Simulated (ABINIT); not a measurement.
# AlN: electron bands

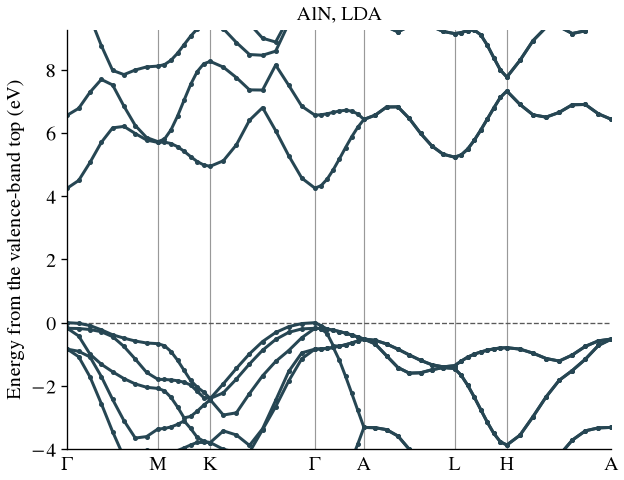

AlN, hexagonal, space group P6₃mc (No. 186); a = 3.113 Å and c = 4.981 Å. These bands were computed with LDA in ABINIT (a plane-wave cutoff of 980 eV). Dots are the computed points. Zero is the top of the valence band.

Both band edges lie at Γ on this path. The gap is 4.25 eV and direct on this path, to within 0.01 eV. Gaps from LDA tend to fall short of measured ones, often by a third or more.

```
point  highest filled (eV)  lowest empty (eV)  difference (eV)
    Γ                 0.00               4.25             4.25
    M                −0.66               5.70             6.36
    K                −2.40               4.95             7.34
    A                −0.52               6.43             6.94
    L                −1.36               5.23             6.59
    H                −0.79               7.33             8.12
```

Measured cost of this study's runs, whether or not they are used above (ABINIT, LDA, AlN, 4 atoms, cutoff 36 Ha), all on 4 MPI ranks of Arm Neoverse V1, shared host:

| run | k-mesh | wall time |
| --- | --- | --- |
| SCF | 6×6×4 | 8.2 s |
| bands | – | 12 s |

Each time is that of one step. Some steps read the files of earlier runs, which need not all be listed here.
